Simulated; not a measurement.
# C₃H₉B: inputs that go wrong

3 inputs were typed for C₃H₉B. Each is run as it stands; the log then has to tell whether the result can be used.

Program: an electronic-structure code, Gaussian basis. Level of theory: the settings change from run to run. These are calculated values, not measurements.

### Step 1. The molecule

The geometry comes from an earlier relaxation with PBE0-D4 in a triple-zeta def2 set; it is a stationary point, not always the lowest conformer.

13 atoms, charge 0, spin multiplicity 1.

Atoms are counted from 1 here; the program's logs count them from 0.

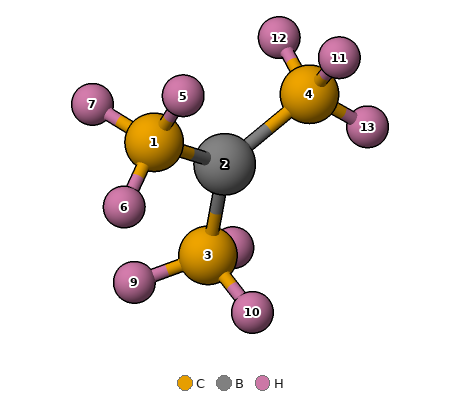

The geometry (carbon amber, boron grey, hydrogen pink); atoms are numbered from 1 in the order of the file.

### Step 2. Try 1

in.yaml reads:

```yaml
crystal:
  periodic: [false, false, false]
  atoms:
    - {symbol: C, position_ang: [-0.561771, 0.857413, -0.334901]}
    - {symbol: B, position_ang: [0.013082, -0.000235, -0.014420]}
    - {symbol: C, position_ang: [0.717950, 0.120237, 0.696644]}
    - {symbol: C, position_ang: [-0.136054, -1.001229, -0.379091]}
    - {symbol: H, position_ang: [-0.829921, 0.669157, -0.945018]}
    - {symbol: H, position_ang: [-0.159987, 1.304742, -0.330645]}
    - {symbol: H, position_ang: [-1.175204, 0.794753, 0.070065]}
    - {symbol: H, position_ang: [0.810480, -0.479131, 1.073660]}
    - {symbol: H, position_ang: [0.492012, 0.748737, 1.253543]}
    - {symbol: H, position_ang: [1.203526, 0.230809, 0.416674]}
    - {symbol: H, position_ang: [-0.319108, -0.859050, -1.015703]}
    - {symbol: H, position_ang: [-0.636158, -1.303718, -0.064175]}
    - {symbol: H, position_ang: [0.381886, -1.271555, -0.275900]}
basis:
  gaussian: {orbitals: def2-mTZVPP, fitting: {mean_field: def2-universal-jkfit}}
total_charge: -1
magnetization: {spin_polarized: true, initial_magnetization: 1}
hamiltonian: {xc: {name: RPBE}}
output: {forces: true}
```

Launch:

```sh
> dft run in.yaml --threads 4 --pin off --events-out ev --progress --plain --max-ram 10444MiB
```

Standard output, shortened:

```text
Functional definition: RPBE
  name "RPBE"
  cite "Hammer, Hansen & Nørskov, Phys. Rev. B 59, 7413 (1999) doi:10.1103/PhysRevB.59.7413"
  cite "Perdew, Burke & Ernzerhof, Phys. Rev. Lett. 77, 3865 (1996) doi:10.1103/PhysRevLett.77.3865"
[...]
462 factors; integrals over basis functions are off by at most 1.2e-1 eV
[...]
mean field -3831.24871067 eV, -140.7957932036 hartree, gradient 3.2e-5 eV, S^2 0.750061; 6 other end points of the search recorded, 0 dependent functions left out
[...]
reference -3831.24875113 eV, -140.7957946902 hartree; 17, 16 occupied and 104, 105 virtual orbitals, 462 factors
Total energy: -3831.24875113 eV, -140.7957946902 hartree
Atom 0 at    -0.561771     0.857413    -0.334901 Å, force   -32.643978   -14.997715     4.749157 eV/Å
Atom 1 at     0.013082    -0.000235    -0.014420 Å, force   -13.828695    -1.130758   -12.773354 eV/Å
Atom 2 at     0.717950     0.120237     0.696644 Å, force   -44.494708    11.995949    65.979364 eV/Å
Atom 3 at    -0.136054    -1.001229    -0.379091 Å, force   -26.785288    14.742409   -11.336776 eV/Å
Atom 4 at    -0.829921     0.669157    -0.945018 Å, force   -18.396338   -10.798905   -42.685183 eV/Å
Atom 5 at    -0.159987     1.304742    -0.330645 Å, force    54.019176    64.906606     1.206554 eV/Å
Atom 6 at    -1.175204     0.794753     0.070065 Å, force   -28.909883    -1.259221    20.629812 eV/Å
Atom 7 at     0.810480    -0.479131     1.073660 Å, force     6.568442   -34.305122    22.555257 eV/Å
Atom 8 at     0.492012     0.748737     1.253543 Å, force    -2.084568    10.686383     9.275210 eV/Å
Atom 9 at     1.203526     0.230809     0.416674 Å, force    87.124761    20.397843   -49.453123 eV/Å
Atom 10 at    -0.319108    -0.859050    -1.015703 Å, force   -13.974978     8.085096   -49.320784 eV/Å
Atom 11 at    -0.636158    -1.303718    -0.064175 Å, force   -42.806713   -26.104396    26.924478 eV/Å
Atom 12 at     0.381886    -1.271555    -0.275900 Å, force    76.212771   -42.218169    14.249387 eV/Å
Dipole moment:    -0.092927     0.144735     0.026172 e Å
```

Wall time 5.5 s (4 threads of Arm Neoverse V2, shared host).

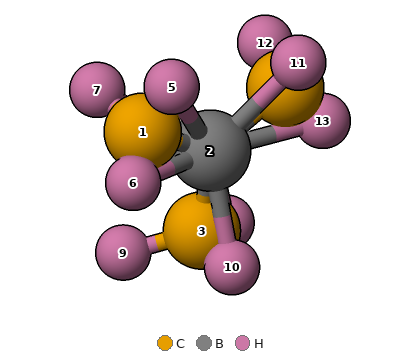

The geometry of this input.

Diagnosis: It ended without an error, which proves nothing about the input. The geometry is squeezed well below its size. The shortest distance is 0.57 Å (C3–H10), against 1.09 Å in the relaxed molecule. It also asks for charge -1 and multiplicity 2, another species or state than the molecule above. Its energy is no property of the relaxed molecule. Fix: use the relaxed coordinates, and set charge and spin to those of the species named.

### Step 3. Try 2

in.yaml reads:

```yaml
crystal:
  periodic: [false, false, false]
  atoms:
    - {symbol: C, position_ang: [-0.803679, 1.244787, -0.536670]}
    - {symbol: B, position_ang: [-0.007859, 0.029786, -0.050949]}
    - {symbol: C, position_ang: [1.032172, 0.192584, 1.132088]}
    - {symbol: C, position_ang: [-0.195873, -1.476878, -0.618428]}
    - {symbol: H, position_ang: [-1.230850, 1.127852, -1.605906]}
    - {symbol: H, position_ang: [-0.292799, 2.173335, -0.447340]}
    - {symbol: H, position_ang: [-1.710866, 1.348477, 0.124188]}
    - {symbol: H, position_ang: [1.130124, -0.719208, 1.842728]}
    - {symbol: H, position_ang: [0.761310, 1.072596, 1.757894]}
    - {symbol: H, position_ang: [1.969677, 0.321309, 0.704846]}
    - {symbol: H, position_ang: [-0.463397, -1.490211, -1.699250]}
    - {symbol: H, position_ang: [-1.040847, -1.845975, -0.058803]}
    - {symbol: H, position_ang: [0.674585, -2.133984, -0.494485]}
basis:
  gaussian: {orbitals: LANL2DZ, fitting: {mean_field: def2-universal-jkfit}}
hamiltonian: {xc: {name: B2PLYP}}
```

The command is unchanged.

Standard output:

```text
Error: <dir> can't be read: No such file or directory (os error 2)
```

It took 0.05 s on 4 threads of Arm Neoverse V2, shared host.

Diagnosis: The run ended at the input check. The line that matters: «<dir> can't be read: No such file or directory (os error 2)» The program finds no basis under the name given. Fix: choose a basis that the program's library holds for every element. Its coordinates are also moved off the relaxed structure.

### Step 4. Try 3

in.yaml reads:

```yaml
crystal:
  periodic: [false, false, false]
  atoms:
    - {symbol: C, position_ang: [-2.065557, 2.677665, -1.118399]}
    - {symbol: B, position_ang: [0.164233, 0.022070, -0.212541]}
    - {symbol: C, position_ang: [2.546732, 0.249861, 2.430300]}
    - {symbol: C, position_ang: [-0.444881, -3.174763, -1.348430]}
    - {symbol: H, position_ang: [-2.612769, 2.678347, -3.257692]}
    - {symbol: H, position_ang: [-0.596986, 4.808894, -0.851844]}
    - {symbol: H, position_ang: [-3.504876, 3.128129, 0.276043]}
    - {symbol: H, position_ang: [2.736447, -1.764018, 3.990030]}
    - {symbol: H, position_ang: [1.724184, 2.054246, 3.913672]}
    - {symbol: H, position_ang: [4.152465, 0.753505, 1.633356]}
    - {symbol: H, position_ang: [-1.229471, -3.328225, -3.961225]}
    - {symbol: H, position_ang: [-2.355004, -4.086093, -0.092975]}
    - {symbol: H, position_ang: [1.113795, -4.724591, -0.925089]}
basis:
  gaussian: {orbitals: cc-pVTZ-DK}
hamiltonian: {xc: {name: r2SCAN}, pseudopotentials: {relativity: scalar}}
```

Launched as before.

Standard output, shortened:

```text
Functional definition: r2SCAN
  name "r2SCAN"
  cite "Furness, Kaplan, Ning, Perdew & Sun, J. Phys. Chem. Lett. 11, 8208 (2020) doi:10.1021/acs.jpclett.0c02405"
  cite "Furness, Kaplan, Ning, Perdew & Sun, J. Phys. Chem. Lett. 11, 9248 (2020) doi:10.1021/acs.jpclett.0c03077"
  parent r2scan
[...]
1248 factors; their error is unknown
[...]
mean field -3883.00128044 eV, -142.6976650634 hartree, gradient 2.5e-5 eV, S^2 0.000000; 6 other end points of the search recorded, 0 dependent functions left out
reference -3883.00130854 eV, -142.6976660962 hartree; 16, 16 occupied and 230, 230 virtual orbitals, 1248 factors
Total energy: -3883.00130854 eV, -142.6976660962 hartree
Relativity: scalar
```

Run time: 7 s. Hardware: 4 threads of Arm Neoverse V2, shared host.

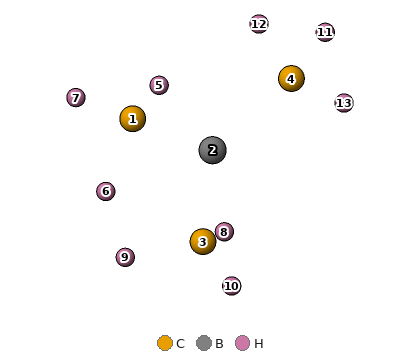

The geometry of this input.

**Diagnosis.** The run converged, but a converged run isn't a right one. The geometry is stretched to more than twice its size. The shortest distance is 1.86 Å (C3–H10), against 1.09 Å in the relaxed molecule. Its coordinates are also moved off the relaxed structure. Its energy is no property of the relaxed molecule. Cure: use the relaxed coordinates.

### Step 5. How the tries ended

```csv
try,level,ended,cause,time
1,RPBE/def2-mTZVPP,converged,the geometry is squeezed well below its size,5.5 s
2,B2PLYP/LANL2DZ,refused,the program finds no basis under the name given,0.05 s
3,r2SCAN/cc-pVTZ-DK,converged,the geometry is stretched to more than twice its size,7 s
```

2 converged, 1 refused. A refusal costs next to no computing time. The dangerous case is the input that converges on a wrong geometry, charge, spin, basis or grid: often only a look at the input shows it.
